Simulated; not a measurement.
BaTiO3: single-point calculation

The run: single-point calculation of BaTiO3 (10 atoms in the cell). Method and program: DFT r2SCAN, scalar-relativistic, plane waves, PAW, no spin polarisation.

The structure derives from an entry of the Crystallography Open Database. It belongs to a series of runs on one base structure; here: all atoms moved at random, sigma 0.15 A a component, cell strained at random, sigma 0.03. Figures and captions count atoms from 1; the log counts them from 0 in places.

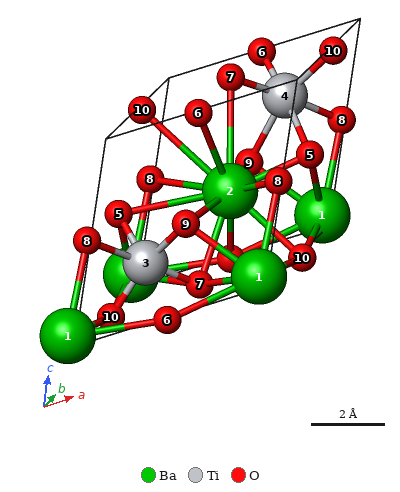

Fig. 1: The input geometry (ball-and-stick view of the cell of the calculation, set on other vectors, seen slightly off an axis; atoms are numbered from 1 in the order of the input). An atom can appear more than once, as a periodic image.

### Input
```yaml
crystal:
  lattice:
    - [3.1184311771, -5.1598527825, 0.123742159]
    - [5.9035172063, -0.1924569108, 0.0557312426]
    - [3.053066548, -1.8749852719, 4.6305595258]
  atoms:
    - { symbol: Ba, position: [1.0480115437, 0.9945769754, 0.0185381382] }
    - { symbol: Ba, position: [0.4185315665, 0.5181563892, 0.503072806] }
    - { symbol: Ti, position: [0.7708162802, 0.6951681962, 0.7806295659] }
    - { symbol: Ti, position: [0.277009488, 0.2470951792, 0.2558209968] }
    - { symbol: O, position: [0.0104270386, 0.5193029827, 0.9695883886] }
    - { symbol: O, position: [0.5019392131, 0.0382594671, 0.4545189926] }
    - { symbol: O, position: [0.5149914609, 0.4960361015, 0.9987891226] }
    - { symbol: O, position: [0.0213980444, -0.0086262744, 0.5002986716] }
    - { symbol: O, position: [0.4911287941, -0.0001677263, 0.9539739689] }
    - { symbol: O, position: [-0.0329534296, 0.5214987093, 0.5008693488] }
basis:
  ecutwfc: 500
kpoints:
  mp_grid: { grid: [6, 6, 6] }
hamiltonian:
  xc: r2scan
scf:
  occupations: { method: gaussian, width: 0.05 }
output:
  forces: true
  stress: true
  eigenvalues: true
```

Command:
```bash
dft run input.yaml --threads 2 --pin off --max-ram 5120MiB --backend cpu --events-out ev --progress --plain --runs-dir out
```

### Output
```
Engine: dft, aarch64-unknown-linux-gnu
Pseudopotentials: kind: paw
Pseudopotential: Ba, paw, valence charge 10, recommended cutoff 500 eV (meta_gga), Ba.paw
Pseudopotential: Ti, paw, valence charge 12, recommended cutoff 500 eV (meta_gga), Ti.paw
Pseudopotential: O, paw, valence charge 6, recommended cutoff 500 eV (meta_gga), O.paw
Functional definition: r2SCAN
  parameter k0 = 0.174
  parameter k1 = 0.065
  parameter a1 = 4.9479
  exchange = r2scan_x(k0 = k0, k1 = k1, a1 = a1)
  correlation = r2scan_c
Crystal: 10 atoms, lattice volume = 136.425 Å³
Basis set: ecut = 500 eV, 3455 PW (Γ), exchange–correlation on 180×180×180 points (64 copies of the dense FFT grid, shifted against one another)
Bands: 50, of which v1, the nominal top of the filled ones, is band 40 counted from 1 (39 counted from 0)
Symmetry: 1 space group operations
Space group: P1 (ITA 1), of the structure as read, at distance tolerance 5.1e-5 Å
k-points: 112 of 216 (time reversal used)
Non-local potential: Ba, projectors of the file, l = 0: 3, l = 1: 2, l = 2: 2, l = 3: 2
Non-local potential: Ti, projectors of the file, l = 0: 3, l = 1: 2, l = 2: 3, l = 3: 1
Non-local potential: O, projectors of the file, l = 0: 2, l = 1: 2, l = 2: 1
PAW form: soft (Blöchl's): semilocal exchange-correlation on the pseudo side does not see the compensation charge
PAW frozen core: Ba, regenerated for the run's functional (the file was generated under x = pbe(κ = 0.804, μ = 0.2195149727645171), c = pbe(β = 0.06672455060314922))
PAW frozen core: Ti, regenerated for the run's functional (the file was generated under x = pbe(κ = 0.804, μ = 0.2195149727645171), c = pbe(β = 0.06672455060314922))
PAW frozen core: O, regenerated for the run's functional (the file was generated under x = pbe(κ = 0.804, μ = 0.2195149727645171), c = pbe(β = 0.06672455060314922))
PAW one-centre angular grid: Ba, 302 points (default); XC on 160 Gauss nodes
PAW one-centre angular grid: Ti, 590 points (default); XC on 160 Gauss nodes
PAW one-centre angular grid: O, 302 points (default); XC on 160 Gauss nodes
Initial density: superposition of atomic densities (neutral atoms: chi_scale 0, normalization atom), corrected by the library's trained network
Initial wavefunctions: pseudopotential atomic-orbital guess
Functional: x = r2scan, c = r2scan; τ floored in thin density (d = 2e-4 eV/Å³)
SCF iter   1: F=—  HF=-20364.944210 eV  |F-HF|=—  |Δ(HF+E_count)|=         —  Δρ=2.23e-2  dr2=8.83e-1  dr2_τ=5.09e-1  ethr=1.77e-3  ⟨swp⟩=7.7  Hψ=25323  notcnv=0  defer=11
preconditioner: auto → Resta (q_TF=auto, 2.496 Å⁻¹)  ε∞=5.4  [insulator: Δε(μ)=2.441 eV  Ē_g=11.695 eV  σ=0.050 eV  W_gap=1.00  n_scr=30 (ndim 8)  ℏωp=24.6 eV  f_vac=0.007  D(μ)=0.00/eV (n_scr^D=0)  ε∞_Penn≈5.4]
SCF iter   2: F=—  HF=-20365.146959 eV  |F-HF|=—  |Δ(HF+E_count)|=   2.03e-1  Δρ=1.31e-2  dr2=1.68e-1  dr2_τ=5.38e-2  ethr=1.10e-3  ⟨swp⟩=3.9  Hψ=12327  notcnv=0  defer=241
SCF iter   3: F=—  HF=-20365.124917 eV  |F-HF|=—  |Δ(HF+E_count)|=   2.20e-2  Δρ=3.75e-3  dr2=1.51e-2  dr2_τ=1.12e-3  ethr=2.10e-4  ⟨swp⟩=2.0  Hψ=8257  notcnv=0  defer=129
automatic band count: iteration 3 solves 49 bands in place of 50: the levels show a gap, and the empty bands left out lie too high to hold charge; the band table lists the bands solved (type scf.n_extra_bands for more)
SCF iter   4: F=—  HF=-20365.124092 eV  |F-HF|=—  |Δ(HF+E_count)|=   8.25e-4  Δρ=2.38e-3  dr2=8.64e-3  dr2_τ=9.48e-4  ethr=1.89e-5  ⟨swp⟩=2.0  Hψ=9248  notcnv=0  defer=129
SCF iter   5: F=—  HF=-20365.123038 eV  |F-HF|=—  |Δ(HF+E_count)|=   1.05e-3  Δρ=7.72e-4  dr2=8.30e-4  dr2_τ=8.11e-5  ethr=1.08e-5  ⟨swp⟩=2.0  Hψ=8124  notcnv=0  defer=129
SCF iter   6: F=—  HF=-20365.122965 eV  |F-HF|=—  |Δ(HF+E_count)|=   7.34e-5  Δρ=2.25e-4  dr2=7.71e-5  dr2_τ=6.84e-6  ethr=1.04e-6  ⟨swp⟩=2.2  Hψ=7602  notcnv=0  defer=129
SCF iter   7: F=—  HF=-20365.122954 eV  |F-HF|=—  |Δ(HF+E_count)|=   1.07e-5  Δρ=1.18e-4  dr2=1.70e-5  dr2_τ=2.17e-6  ethr=9.64e-8  ⟨swp⟩=2.0  Hψ=8319  notcnv=0  defer=129
SCF iter   8: F=—  HF=-20365.122953 eV  |F-HF|=—  |Δ(HF+E_count)|=   1.38e-6  Δρ=2.62e-5  dr2=9.15e-7  dr2_τ=1.05e-7  ethr=2.12e-8  ⟨swp⟩=2.0  Hψ=8679  notcnv=0  defer=129
SCF iter   9: F=—  HF=-20365.122953 eV  |F-HF|=—  |Δ(HF+E_count)|=   2.96e-7  Δρ=1.14e-5  dr2=1.83e-7  dr2_τ=1.89e-8  ethr=1.14e-9  ⟨swp⟩=2.0  Hψ=7337  notcnv=0  defer=129
SCF iter  10: F=-20365.122953 eV  HF=-20365.122953 eV  |F-HF|=2.96e-8  |Δ(HF+E_count)|=   5.60e-9  Δρ=5.82e-6  dr2=4.67e-8  dr2_τ=6.39e-9  ethr=1.25e-10  ⟨swp⟩=9.0  Hψ=21249  notcnv=0
SCF 1 converged in 10 iterations: F = -20365.122953 eV  dr2 = 4.67e-8
  greatest PAW one-centre occupation: 1.000 electrons in one spin orbital (limit 2), on the Ti atom at site 2 (counted from 0), in its partial waves of l = 1
```

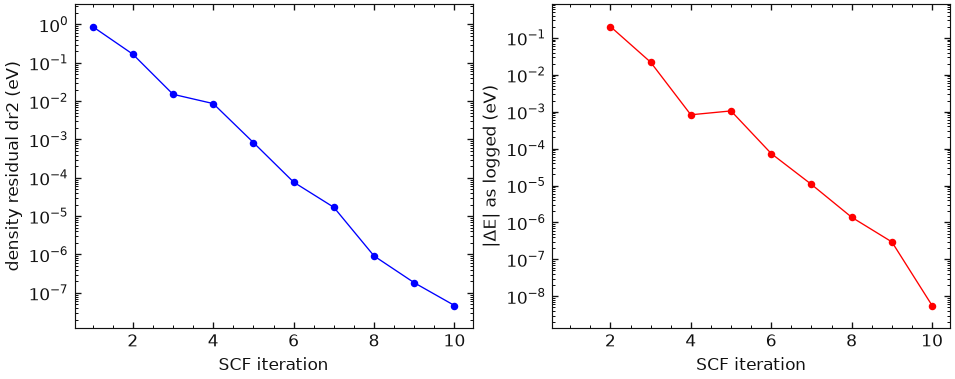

Fig. 2: Convergence of the self-consistent field: density residual dr2 and size of the energy change against the SCF iteration. The residual falls at every step.

```
SCF converged after 10 iterations
Free energy (F): -20365.122953 eV
Harris-Foulkes:  -20365.122953 eV  (|F-HF|=2.96e-8)
Internal energy: -20365.122953 eV  (E = F + TS)
E sigma→0 (E₀):  -20365.122953 eV
Fermi energy:    10.423086 eV
--- Per-component energies (eV) ---
  E_band       = -421.153135
  E_kinetic    = 1947.691327
  E_local      = -4554.725751  (includes V_loc(G=0)·N_el)
  E_nonlocal   = 401.415604
  E_hartree    = 1780.672369
  E_xc         = -949.485499
  E_vxc        = -1207.790349  (∫ρ·V_xc dr)
  E_paw        = -13570.930822  (= ΣΔE_a)
  E_vpaw       = -643.268556  (= ΣTr[D̂ρ^β])
  E_aug_tail   = 0.006209  (compensation charges beyond the density's cutoff)
  E_vtau       = 74.172532  (kinetic-family band-sum trace: ∫τ·v_τ [+ j·A + Jᵃ·Aᵃ] dr)
  E_ewald      = -5419.208663
  E_core_change = -0.557728  (= ΣΔE_core)
  E_smearing   = -0.000000  (= −TS)
  E_closure    = 0.000000  (closes the sum)
  Σ components = -20365.122953   (vs F -20365.122953, Δ=0.00e0)
--- Forces (eV/Å), atoms counted from 1 ---
  atom   1  Ba    -0.93851492     1.50686982    -0.24974976
  atom   2  Ba     0.83988369    -3.81994311    -0.62340450
  atom   3  Ti     3.19372455     1.31455069    -0.00165084
  atom   4  Ti    -2.20108750     1.14078581     0.67536775
  atom   5  O     -0.69049039     0.56608844     1.16388871
  atom   6  O     -0.67669248     0.52646964     0.18397849
  atom   7  O     -0.57958710     0.78449552     0.15109019
  atom   8  O      1.06429732    -0.01647463    -1.09416756
  atom   9  O      0.82083023    -0.54366983     0.86560524
  atom  10  O     -0.83236934    -1.45904142    -1.07108046
  max |Σ_I F_I| component: 1.31e-4 eV/Å
--- Stress (GPa, compression-positive) ---
       -6.595071       5.138743      -3.300558
        5.138743       2.584815       1.732504
       -3.300557       1.732503       7.569491
  P = ⅓ Tr σ = 1.1864 GPa (11.864 kbar)
--- Band table (eV; the first three rows and the last of 112) ---
  k-point 0: bands = ["-49.8809", "-49.3847", "-25.1790", "-25.0304", "-24.9947", "-24.7004", "-24.6744", "-24.5676", "-16.4228", "-16.0549", "-8.8767", "-8.4823", "-8.3408", "-8.2086", "-7.6456", "-7.1805", "-1.9095", "-1.7122", "-1.6893", "-1.0948", "-0.9209", "-0.8839", "4.6651", "5.2096", "5.4652", "6.2516", "6.4433", "6.5437", "6.7445", "6.7786", "7.0973", "7.4398", "7.4753", "7.8499", "8.0443", "8.3469", "8.7773", "8.8259", "9.2812", "9.4594", "11.3867", "12.0174", "12.4366", "13.1728", "13.4448", "13.4800", "13.6282", "13.9727", "14.9848"]
  k-point 1: bands = ["-49.8809", "-49.3847", "-25.1790", "-25.0302", "-24.9945", "-24.7006", "-24.6750", "-24.5678", "-16.3973", "-16.0713", "-8.8907", "-8.5043", "-8.3652", "-8.2305", "-7.6598", "-7.2069", "-1.8242", "-1.5976", "-1.5556", "-1.0198", "-0.9194", "-0.8497", "4.8040", "5.2629", "5.5109", "6.1407", "6.2643", "6.4650", "6.6068", "6.7987", "6.9386", "7.3201", "7.3855", "7.7909", "7.9345", "8.2504", "8.6453", "8.7126", "9.1399", "9.3080", "11.5685", "12.0900", "12.3881", "13.2006", "13.3852", "13.5210", "13.6785", "14.1587", "15.0816"]
  k-point 2: bands = ["-49.8809", "-49.3847", "-25.1790", "-25.0298", "-24.9942", "-24.7011", "-24.6761", "-24.5683", "-16.3366", "-16.1135", "-8.8916", "-8.6124", "-8.3978", "-8.2560", "-7.6937", "-7.2446", "-1.6797", "-1.3585", "-1.1712", "-1.0020", "-0.9023", "-0.7338", "5.1151", "5.3663", "5.6111", "5.8240", "5.9464", "6.2619", "6.4582", "6.6500", "6.8313", "7.0895", "7.1594", "7.5360", "7.8457", "8.0003", "8.3636", "8.5520", "8.7952", "9.1349", "11.9643", "12.2978", "12.4519", "12.9975", "13.1829", "13.3227", "14.2524", "14.5877", "15.5957"]
  k-point 111: bands = ["-49.8809", "-49.3847", "-25.1789", "-25.0297", "-24.9940", "-24.7013", "-24.6752", "-24.5690", "-16.3666", "-16.0904", "-8.9033", "-8.4936", "-8.4299", "-8.2400", "-7.7208", "-7.2259", "-1.7197", "-1.5510", "-1.1720", "-1.0352", "-0.9075", "-0.6788", "5.1449", "5.4174", "5.4853", "5.6786", "5.8686", "6.1414", "6.3559", "6.5976", "6.8305", "7.0405", "7.5087", "7.6857", "7.8936", "7.9902", "8.2332", "8.5585", "9.1299", "9.3598", "12.0955", "12.4592", "12.5695", "12.8110", "12.8587", "13.1662", "14.5921", "14.9911", "15.3847"]
```

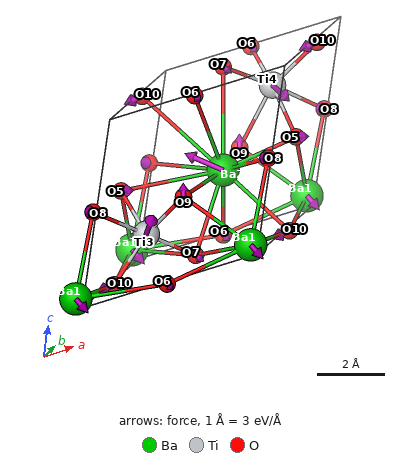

Fig. 3: Forces on the atoms as pink arrows (ball-and-stick view of the cell of the calculation, set on other vectors, seen slightly off an axis; atoms are numbered from 1 in the order of the input). The largest act on Ba2 (3.96 eV/Å); Ti3 (3.45 eV/Å); Ti4 (2.57 eV/Å); O10 (1.99 eV/Å), among others. The geometry is not a stationary point of this energy.

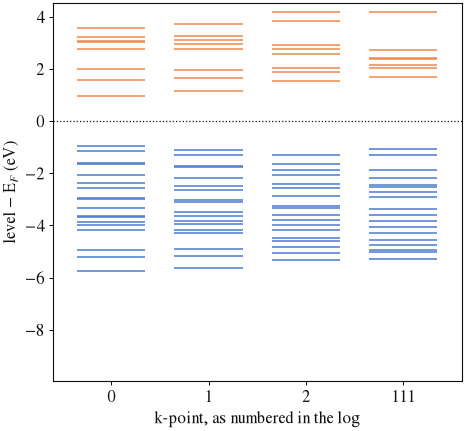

Fig. 4: Kohn–Sham levels near the Fermi level (dotted) at the few k-points that the log prints; levels within 0.02 eV of each other stand side by side. Among these points the highest filled and lowest empty levels are 1.93 eV apart, which is the gap on the mesh.

### Summary

```tsv
quantity	value
outcome	converged
space group (tolerance 0.01 Å)	P1 (1)
electrons treated	80
free energy	−20365.1230 eV
Fermi energy	10.423 eV
gap on the k-point mesh	1.93 eV
pressure	1.19 GPa
largest force (length of the vector)	3.961 eV/Å
hardware	2 threads of Arm Neoverse V2, 24 GiB of memory available, shared host
wall time	71 s (CPU time 2.4 min)
peak memory	1.1 GiB
```
